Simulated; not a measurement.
# How tungsten reflects light

Tungsten (W), cubic, space group Im3̄m (No. 229); a = 3.165 Å. The response was computed with PBE, for independent particles, on a mesh of 20 × 20 × 20 k-points. The carriers enter as a Drude term with a damping of 0.05 eV, which is set by hand.

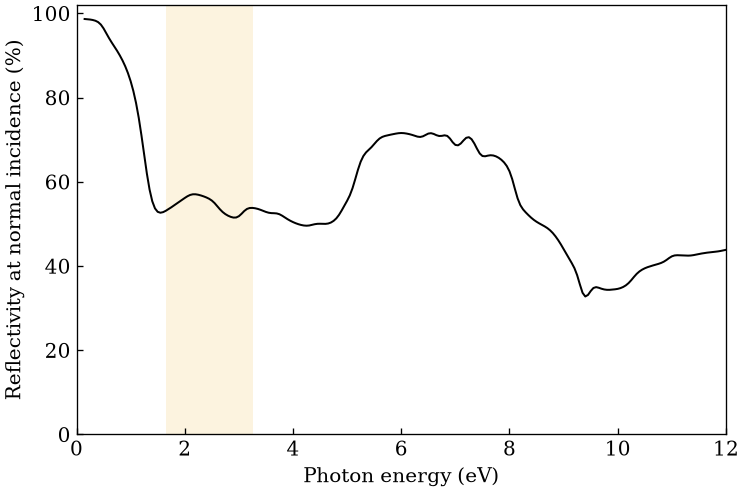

At 0.5 eV the metal reflects 96 % of the light. Within the visible range (shaded) the value runs between 52 and 57 %. The carriers alone would have a plasma energy of 7.7 eV; transitions between bands shape the curve as well.

Local fields are left out. Spin–orbit coupling, sizeable for W, isn't included.

Run time: 8.8 s on 4 threads of Intel Xeon Platinum 8488C (Sapphire Rapids), shared host (SCF and optical response, PBE, W, 1 atom, k-mesh 14×14×14, cutoff 420 eV, dense mesh 20×20×20).
